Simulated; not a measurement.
# Al₂H₂ (triplet): one geometry, many settings at distance Al1–H3 = 3.493 Å

Aim: run Al₂H₂ (triplet) at one geometry under a spread of methods and options, and see what each costs and gives.

The runs use an electronic-structure code, Gaussian basis; the settings change from run to run.

17 further runs of the same task are left out: 15 that didn't finish, 2 set aside as unsound or not needed.

## 1. The system

The geometry derives from a PBE0/def2-TZVP stationary point (not a proven minimum). One bond is set to the value named and the two fragments are kept rigid.

4 atoms, charge 0, spin multiplicity 3.

Atoms are counted from 1 here; the program's logs count them from 0.

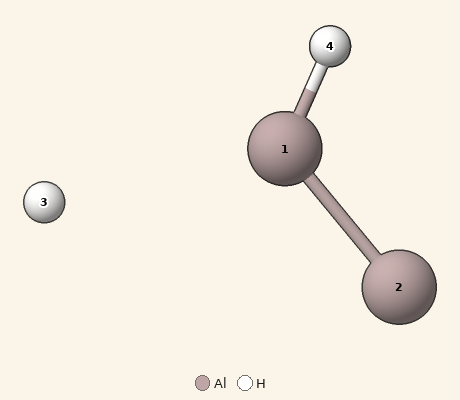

The structure; aluminium light grey, hydrogen white; atoms are numbered from 1 in the order of the file.

## 2. MP2 on UHF/6-31G

in.yaml reads:

```yaml
crystal:
  periodic: [false, false, false]
  atoms:
    - {symbol: Al, position_ang: [0.000000, -0.030615, -1.185514]}
    - {symbol: Al, position_ang: [0.000000, -0.030615, 1.359586]}
    - {symbol: H, position_ang: [0.000000, 3.088059, -2.758703]}
    - {symbol: H, position_ang: [0.000000, -1.449015, -1.901014]}
basis:
  gaussian: {orbitals: 6-31G}
magnetization: {spin_polarized: true, initial_magnetization: 2}
correlation: {method: mp2, electrons: all}
```

Started as:

```sh
> dft run in.yaml --threads 1 --pin off --events-out ev --progress --plain --max-ram 2393MiB
```

Log:

```text
Functional definition: HF
  name "HF"
  cite "Fock, Z. Phys. 61, 126 (1930) doi:10.1007/BF01340294"
  parent pbe
  exchange = exact_x
  correlation = 0
341 factors; integrals over basis functions are off by at most 2.0e-4 eV
mean field evaluation 1: about -13188.4791 eV, gradient 8.2e0 eV
mean field evaluation 2: about -13188.4833 eV, gradient 8.2e0 eV
mean field evaluation 4: about -13191.0926 eV, gradient 3.3e0 eV
mean field evaluation 8: about -13191.6168 eV, gradient 7.4e-1 eV
mean field evaluation 16: about -13191.8216 eV, gradient 3.2e-6 eV
mean field evaluation 32: about -13191.8216 eV, gradient 4.3e-4 eV
mean field evaluation 64: about -13191.5134 eV, gradient 3.8e-5 eV
mean field evaluation 96: about -13191.5212 eV, gradient 6.6e-2 eV
mean field evaluation 128: about -13190.9991 eV, gradient 3.5e0 eV
mean field evaluation 160: about -13191.6531 eV, gradient 1.7e-1 eV
mean field evaluation 192: about -13191.4548 eV, gradient 9.1e-2 eV
mean field evaluation 224: about -13191.6556 eV, gradient 7.2e-4 eV
mean field -13191.82155309 eV, -484.7905003384 hartree, gradient 2.6e-6 eV, S^2 2.688951; 21 other end points of the search recorded, 0 dependent functions left out
reference -13191.82155309 eV, -484.7905003384 hartree; 15, 13 occupied and 15, 17 virtual orbitals, 341 factors
second order -1.40259214 eV of doubles, -0.00000000 eV of singles
Total energy: -13193.22414523 eV, -484.8420446488 hartree
```

Run time: 0.93 s. Hardware: 1 thread of Intel Xeon 6975P-C, shared host.

From the report: ⟨S²⟩ of the determinant 2.689 (pure triplet: 2.00). The determinant is far from a pure spin state, so its energy mixes those of several spin states (harmless only where they are near-degenerate, as at dissociation).

## 3. CCSDT(Q)/B on UHF/6-31G

in.yaml, as its differences from that of step 2:

```diff
@@ -10,2 +10,2 @@
 magnetization: {spin_polarized: true, initial_magnetization: 2}
-correlation: {method: mp2, electrons: all}
+correlation: {method: ccsdt_q_b, electrons: outside_noble_gas}
```

Same command.

Log:

```text
Functional definition: HF
  name "HF"
  cite "Fock, Z. Phys. 61, 126 (1930) doi:10.1007/BF01340294"
  parent pbe
  exchange = exact_x
  correlation = 0
601 factors; integrals over basis functions are off by at most 1.5e-7 eV
mean field evaluation 1: about -13188.4786 eV, gradient 8.2e0 eV
mean field evaluation 2: about -13188.4832 eV, gradient 8.2e0 eV
mean field evaluation 4: about -13191.0928 eV, gradient 3.3e0 eV
mean field evaluation 8: about -13191.6168 eV, gradient 7.4e-1 eV
mean field evaluation 16: about -13191.8216 eV, gradient 3.2e-6 eV
mean field evaluation 32: about -13191.8216 eV, gradient 4.3e-4 eV
mean field evaluation 64: about -13191.4543 eV, gradient 1.5e-2 eV
mean field evaluation 96: about -13191.6859 eV, gradient 4.9e-1 eV
mean field evaluation 128: about -13191.6099 eV, gradient 2.4e-5 eV
mean field evaluation 160: about -13191.6611 eV, gradient 1.5e0 eV
mean field evaluation 192: about -13190.6813 eV, gradient 1.4e0 eV
mean field evaluation 224: about -13191.7386 eV, gradient 9.5e-2 eV
mean field evaluation 256: about -13191.7338 eV, gradient 1.7e-1 eV
mean field evaluation 288: about -13191.7385 eV, gradient 5.0e-2 eV
mean field evaluation 320: about -13189.1502 eV, gradient 6.0e0 eV
mean field evaluation 352: about -13190.2265 eV, gradient 2.0e-2 eV
mean field evaluation 384: about -13191.5118 eV, gradient 8.7e-2 eV
mean field evaluation 416: about -13190.2900 eV, gradient 4.0e-1 eV
mean field evaluation 448: about -13190.2290 eV, gradient 3.4e-3 eV
mean field evaluation 480: about -13191.6550 eV, gradient 5.9e-1 eV
mean field evaluation 512: about -13190.5545 eV, gradient 1.1e0 eV
mean field evaluation 544: about -13190.1735 eV, gradient 1.5e0 eV
mean field evaluation 576: about -13190.0964 eV, gradient 3.0e-1 eV
mean field evaluation 608: about -13189.9576 eV, gradient 1.0e0 eV
mean field evaluation 640: about -13191.6775 eV, gradient 8.0e-1 eV
mean field evaluation 672: about -13191.3867 eV, gradient 1.8e0 eV
mean field evaluation 704: about -13191.7362 eV, gradient 8.2e-2 eV
mean field evaluation 736: about -13189.8362 eV, gradient 2.6e-1 eV
mean field evaluation 768: about -13189.7206 eV, gradient 2.7e-2 eV
mean field -13191.82164653 eV, -484.7905037720 hartree, gradient 2.7e-6 eV, S^2 2.688951; 26 other end points of the search recorded, 0 dependent functions left out
determinant -13191.82164653 eV, -484.7905037720 hartree, with singles and doubles -13193.87912519 eV, -484.8661147184 hartree
determinant -13191.73992749 eV, -484.7875006527 hartree, with singles and doubles -13193.78502903 eV, -484.8626567480 hartree
determinant -13191.73683825 eV, -484.7873871255 hartree, with singles and doubles -13193.79669670 eV, -484.8630855271 hartree
determinant -13191.65576548 eV, -484.7844077559 hartree, with singles and doubles -13193.84579989 eV, -484.8648900362 hartree
determinant -13191.60991062 eV, -484.7827226210 hartree, with singles and doubles -13193.44567603 eV, -484.8501857554 hartree
determinant -13191.60701061 eV, -484.7826160476 hartree, with singles and doubles -13193.85148537 eV, -484.8650989737 hartree
determinant -13191.51349688 eV, -484.7791794813 hartree, with singles and doubles -13193.70155317 eV, -484.8595890669 hartree
determinant -13190.80838852 eV, -484.7532672272 hartree, with singles and doubles -13192.80635499 eV, -484.8266911404 hartree
determinant -13190.22900987 eV, -484.7319754546 hartree, with singles and doubles -13192.45703253 eV, -484.8138537771 hartree
determinant -13189.98763250 eV, -484.7231049997 hartree, with singles and doubles -13192.20104267 eV, -484.8044463229 hartree
determinant -13191.82164653 eV, -484.7905037720 hartree, with singles and doubles -13193.92010160 eV, -484.8676205735 hartree
determinant -13191.73992749 eV, -484.7875006527 hartree, with singles and doubles -13193.80469923 eV, -484.8633796148 hartree
determinant -13191.73683825 eV, -484.7873871255 hartree, with singles and doubles -13193.81020358 eV, -484.8635818959 hartree
determinant -13191.65576548 eV, -484.7844077559 hartree, with singles and doubles -13193.90376951 eV, -484.8670203802 hartree
determinant -13191.60991062 eV, -484.7827226210 hartree, with singles and doubles -13193.50292371 eV, -484.8522895689 hartree
determinant -13191.60701061 eV, -484.7826160476 hartree, with singles and doubles -13193.93959129 eV, -484.8683368066 hartree
determinant -13191.51349688 eV, -484.7791794813 hartree, with singles and doubles -13193.74606032 eV, -484.8612246743 hartree
determinant -13191.45442282 eV, -484.7770085498 hartree, with singles and doubles -13193.94614738 eV, -484.8685777384 hartree
determinant -13189.72061405 eV, -484.7132922526 hartree, with singles and doubles -13193.50726761 eV, -484.8524492042 hartree
10 core orbitals not correlated: weight in the atoms' cores, before any rotation towards them, 1.000 or more for the frozen orbitals, at most 0.000 for the correlated occupied ones
reference -13191.82164653 eV, -484.7905037720 hartree; 5, 3 occupied and 15, 17 virtual orbitals, 601 factors
second order -1.21965095 eV of doubles, -0.00000000 eV of singles
cycle   1  -1.59396865 eV  change   -3.7e-1 eV  update   8.7e-2
cycle   2  -1.91843007 eV  change   -3.2e-1 eV  update   5.9e-2
cycle   3  -2.02208764 eV  change   -1.0e-1 eV  update   4.1e-2
cycle   4  -2.11862736 eV  change   -9.7e-2 eV  update   3.0e-2
cycle   5  -2.16677380 eV  change   -4.8e-2 eV  update   2.0e-2
cycle   6  -2.18354969 eV  change   -1.7e-2 eV  update   1.4e-2
cycle   7  -2.20447227 eV  change   -2.1e-2 eV  update   1.1e-2
cycle   8  -2.22440712 eV  change   -2.0e-2 eV  update   8.5e-3
cycle   9  -2.23116323 eV  change   -6.8e-3 eV  update   6.4e-3
cycle  10  -2.23946209 eV  change   -8.3e-3 eV  update   5.2e-3
cycle  11  -2.24493693 eV  change   -5.5e-3 eV  update   4.1e-3
cycle  12  -2.24812401 eV  change   -3.2e-3 eV  update   2.8e-3
cycle  13  -2.24848090 eV  change   -3.6e-4 eV  update   2.0e-3
cycle  14  -2.24869536 eV  change   -2.1e-4 eV  update   1.3e-3
cycle  15  -2.24982249 eV  change   -1.1e-3 eV  update   8.4e-4
cycle  16  -2.25045074 eV  change   -6.3e-4 eV  update   6.3e-4
cycle  17  -2.25088080 eV  change   -4.3e-4 eV  update   5.3e-4
cycle  18  -2.25082388 eV  change    5.7e-5 eV  update   4.7e-4
cycle  19  -2.25054543 eV  change    2.8e-4 eV  update   4.1e-4
cycle  20  -2.25038771 eV  change    1.6e-4 eV  update   3.6e-4
cycle  21  -2.25038608 eV  change    1.6e-6 eV  update   3.1e-4
cycle  22  -2.25051661 eV  change   -1.3e-4 eV  update   2.4e-4
cycle  23  -2.25061853 eV  change   -1.0e-4 eV  update   1.9e-4
cycle  24  -2.25068437 eV  change   -6.6e-5 eV  update   1.5e-4
cycle  25  -2.25073659 eV  change   -5.2e-5 eV  update   1.1e-4
cycle  26  -2.25078028 eV  change   -4.4e-5 eV  update   9.4e-5
cycle  27  -2.25079529 eV  change   -1.5e-5 eV  update   7.6e-5
cycle  28  -2.25076086 eV  change    3.4e-5 eV  update   6.2e-5
cycle  29  -2.25071109 eV  change    5.0e-5 eV  update   4.8e-5
cycle  30  -2.25067755 eV  change    3.4e-5 eV  update   3.8e-5
cycle  31  -2.25065998 eV  change    1.8e-5 eV  update   3.1e-5
cycle  32  -2.25065154 eV  change    8.4e-6 eV  update   2.6e-5
cycle  33  -2.25063775 eV  change    1.4e-5 eV  update   2.2e-5
cycle  34  -2.25061965 eV  change    1.8e-5 eV  update   1.9e-5
cycle  35  -2.25060179 eV  change    1.8e-5 eV  update   1.7e-5
cycle  36  -2.25058518 eV  change    1.7e-5 eV  update   1.4e-5
cycle  37  -2.25057565 eV  change    9.5e-6 eV  update   1.2e-5
cycle  38  -2.25056711 eV  change    8.5e-6 eV  update   1.1e-5
cycle  39  -2.25055544 eV  change    1.2e-5 eV  update   1.0e-5
cycle  40  -2.25054921 eV  change    6.2e-6 eV  update   8.6e-6
cycle  41  -2.25054642 eV  change    2.8e-6 eV  update   7.4e-6
cycle  42  -2.25054546 eV  change    9.7e-7 eV  update   6.3e-6
cycle  43  -2.25054516 eV  change    3.0e-7 eV  update   5.0e-6
cycle  44  -2.25054563 eV  change   -4.8e-7 eV  update   4.3e-6
cycle  45  -2.25054767 eV  change   -2.0e-6 eV  update   3.5e-6
cycle  46  -2.25054900 eV  change   -1.3e-6 eV  update   2.4e-6
cycle  47  -2.25054986 eV  change   -8.6e-7 eV  update   1.9e-6
cycle  48  -2.25055072 eV  change   -8.6e-7 eV  update   1.5e-6
cycle  49  -2.25055164 eV  change   -9.2e-7 eV  update   1.2e-6
cycle  50  -2.25055270 eV  change   -1.1e-6 eV  update   9.1e-7
cycle  51  -2.25055361 eV  change   -9.0e-7 eV  update   7.4e-7
cycle  52  -2.25055464 eV  change   -1.0e-6 eV  update   6.2e-7
cycle  53  -2.25055512 eV  change   -4.8e-7 eV  update   5.1e-7
cycle  54  -2.25055590 eV  change   -7.9e-7 eV  update   4.4e-7
cycle  55  -2.25055645 eV  change   -5.5e-7 eV  update   3.5e-7
cycle  56  -2.25055682 eV  change   -3.7e-7 eV  update   2.5e-7
perturbative correction -0.00917052 eV, -0.0003370103 hartree
Total energy: -13194.08137386 eV, -484.8735472199 hartree
```

It took 9 s on 1 thread of Intel Xeon 6975P-C, shared host.

From the report: ⟨S²⟩ of the determinant 2.689 (pure triplet: 2.00); correlation -2.2597 eV; T1 0.123; largest double amplitude 0.18. The determinant is far from a pure spin state, so its energy mixes those of several spin states (harmless only where they are near-degenerate, as at dissociation).

## 4. MP2 on UHF/6-31G

in.yaml, as its differences from that of step 3:

```diff
@@ -10,2 +10,2 @@
 magnetization: {spin_polarized: true, initial_magnetization: 2}
-correlation: {method: ccsdt_q_b, electrons: outside_noble_gas}
+correlation: {method: mp2, electrons: valence}
```

Launched as before.

Log:

```text
Functional definition: HF
  name "HF"
  cite "Fock, Z. Phys. 61, 126 (1930) doi:10.1007/BF01340294"
  parent pbe
  exchange = exact_x
  correlation = 0
341 factors; integrals over basis functions are off by at most 2.0e-4 eV
mean field evaluation 1: about -13188.4791 eV, gradient 8.2e0 eV
mean field evaluation 2: about -13188.4833 eV, gradient 8.2e0 eV
mean field evaluation 4: about -13191.0926 eV, gradient 3.3e0 eV
mean field evaluation 8: about -13191.6168 eV, gradient 7.4e-1 eV
mean field evaluation 16: about -13191.8216 eV, gradient 3.2e-6 eV
mean field evaluation 32: about -13191.8216 eV, gradient 4.3e-4 eV
mean field evaluation 64: about -13191.5134 eV, gradient 3.8e-5 eV
mean field evaluation 96: about -13191.5212 eV, gradient 6.6e-2 eV
mean field evaluation 128: about -13190.9991 eV, gradient 3.5e0 eV
mean field evaluation 160: about -13191.6531 eV, gradient 1.7e-1 eV
mean field evaluation 192: about -13191.4548 eV, gradient 9.1e-2 eV
mean field evaluation 224: about -13191.6556 eV, gradient 7.2e-4 eV
mean field -13191.82155309 eV, -484.7905003384 hartree, gradient 2.6e-6 eV, S^2 2.688951; 21 other end points of the search recorded, 0 dependent functions left out
10 core orbitals not correlated: weight in the atoms' cores, before any rotation towards them, 1.000 or more for the frozen orbitals, at most 0.000 for the correlated occupied ones
reference -13191.82155309 eV, -484.7905003384 hartree; 5, 3 occupied and 15, 17 virtual orbitals, 341 factors
second order -1.21963779 eV of doubles, -0.00000000 eV of singles
Total energy: -13193.04119088 eV, -484.8353212005 hartree
```

Wall time 0.84 s (1 thread of Intel Xeon 6975P-C, shared host).

From the report: ⟨S²⟩ of the determinant 2.689 (pure triplet: 2.00). The determinant is far from a pure spin state, so its energy mixes those of several spin states (harmless only where they are near-degenerate, as at dissociation).

## 5. CCSD(T) on UHF/cc-pVDZ

in.yaml, as its differences from that of step 4:

```diff
@@ -8,4 +8,4 @@
 basis:
-  gaussian: {orbitals: 6-31G}
+  gaussian: {orbitals: cc-pVDZ}
 magnetization: {spin_polarized: true, initial_magnetization: 2}
-correlation: {method: mp2, electrons: valence}
+correlation: {method: ccsd_t, electrons: all}
```

Launched as before.

Log:

```text
Functional definition: HF
  name "HF"
  cite "Fock, Z. Phys. 61, 126 (1930) doi:10.1007/BF01340294"
  parent pbe
  exchange = exact_x
  correlation = 0
449 factors; integrals over basis functions are off by at most 9.8e-4 eV
mean field evaluation 1: about -13189.5347 eV, gradient 8.9e0 eV
mean field evaluation 2: about -13189.5517 eV, gradient 8.9e0 eV
mean field evaluation 4: about -13192.3685 eV, gradient 3.7e0 eV
mean field evaluation 8: about -13193.1313 eV, gradient 7.5e-1 eV
mean field evaluation 16: about -13193.2847 eV, gradient 1.2e-6 eV
mean field evaluation 32: about -13193.2847 eV, gradient 5.4e-4 eV
mean field evaluation 64: about -13193.2844 eV, gradient 4.8e-2 eV
mean field evaluation 96: about -13192.4882 eV, gradient 4.1e0 eV
mean field evaluation 128: about -13193.1940 eV, gradient 4.5e-1 eV
mean field evaluation 160: about -13191.2342 eV, gradient 3.0e0 eV
mean field evaluation 192: about -13189.4332 eV, gradient 9.0e0 eV
mean field evaluation 224: about -13193.2210 eV, gradient 2.7e-1 eV
mean field evaluation 256: about -13190.5044 eV, gradient 6.9e0 eV
mean field evaluation 288: about -13193.2334 eV, gradient 5.9e-2 eV
mean field evaluation 320: about -13193.2318 eV, gradient 7.3e-2 eV
mean field evaluation 352: about -13192.9849 eV, gradient 1.9e-2 eV
mean field evaluation 384: about -13193.1886 eV, gradient 3.9e-1 eV
mean field evaluation 416: about -13193.2390 eV, gradient 7.3e-2 eV
mean field evaluation 448: about -13191.7752 eV, gradient 9.2e-1 eV
mean field evaluation 480: about -13191.7153 eV, gradient 8.9e-1 eV
mean field evaluation 512: about -13191.7753 eV, gradient 9.2e-1 eV
mean field evaluation 544: about -13191.7152 eV, gradient 8.9e-1 eV
mean field evaluation 576: about -13192.3501 eV, gradient 3.2e-2 eV
mean field evaluation 608: about -13191.7326 eV, gradient 9.7e-1 eV
mean field evaluation 640: about -13191.7432 eV, gradient 1.1e0 eV
mean field evaluation 672: about -13191.3001 eV, gradient 4.5e0 eV
mean field evaluation 704: about -13193.0946 eV, gradient 7.0e-1 eV
mean field evaluation 736: about -13190.6066 eV, gradient 7.1e0 eV
mean field evaluation 768: about -13185.1067 eV, gradient 1.2e1 eV
mean field evaluation 800: about -13185.4201 eV, gradient 1.6e1 eV
mean field evaluation 832: about -13193.2176 eV, gradient 1.7e-5 eV
mean field -13193.28471729 eV, -484.8442706309 hartree, gradient 1.8e-6 eV, S^2 2.684195; 24 other end points of the search recorded, 0 dependent functions left out
determinant -13193.28471729 eV, -484.8442706309 hartree, with singles and doubles -13196.82767104 eV, -484.9744717797 hartree
determinant -13193.24072136 eV, -484.8426538102 hartree, with singles and doubles -13196.76699551 eV, -484.9722419949 hartree
determinant -13193.21756270 eV, -484.8418027453 hartree, with singles and doubles -13196.80655754 eV, -484.9736958728 hartree
determinant -13193.15918883 eV, -484.8396575448 hartree, with singles and doubles -13196.75446618 eV, -484.9717815505 hartree
determinant -13193.09713440 eV, -484.8373770868 hartree, with singles and doubles -13196.81488627 eV, -484.9740019480 hartree
determinant -13192.98495624 eV, -484.8332546155 hartree, with singles and doubles -13196.24387420 eV, -484.9530176414 hartree
determinant -13192.93409003 eV, -484.8313853166 hartree, with singles and doubles -13196.68020834 eV, -484.9690526254 hartree
determinant -13192.35022649 eV, -484.8099287273 hartree, with singles and doubles -13195.62054860 eV, -484.9301108481 hartree
determinant -13191.75265501 eV, -484.7879683806 hartree, with singles and doubles -13195.34657362 eV, -484.9200424533 hartree
determinant -13193.28471729 eV, -484.8442706309 hartree, with singles and doubles -13196.85849111 eV, -484.9756043963 hartree
determinant -13193.24072136 eV, -484.8426538102 hartree, with singles and doubles -13196.81804111 eV, -484.9741178861 hartree
determinant -13193.21756270 eV, -484.8418027453 hartree, with singles and doubles -13196.81490348 eV, -484.9740025804 hartree
determinant -13193.15918883 eV, -484.8396575448 hartree, with singles and doubles -13196.81121382 eV, -484.9738669879 hartree
determinant -13193.09713440 eV, -484.8373770868 hartree, with singles and doubles -13196.86637448 eV, -484.9758941047 hartree
determinant -13192.93409003 eV, -484.8313853166 hartree, with singles and doubles -13196.71460253 eV, -484.9703165884 hartree
determinant -13191.23357126 eV, -484.7688924045 hartree, with singles and doubles -13196.29631758 eV, -484.9549449000 hartree
reference -13193.28471729 eV, -484.8442706309 hartree; 15, 13 occupied and 31, 33 virtual orbitals, 449 factors
second order -2.54520146 eV of doubles, -0.00000000 eV of singles
cycle   1  -3.57376911 eV  change    4.7e-6 eV  update   4.7e-6
perturbative correction -0.17691629 eV, -0.0065015538 hartree
Total energy: -13197.03540269 eV, -484.9821057770 hartree
```

It took 44 s on 1 thread of Intel Xeon 6975P-C, shared host.

From the report: ⟨S²⟩ of the determinant 2.684 (pure triplet: 2.00); correlation -3.7507 eV; T1 0.048; largest double amplitude 0.12. The determinant is far from a pure spin state, so its energy mixes those of several spin states (harmless only where they are near-degenerate, as at dissociation).

(Continued in part 2 of 2.)
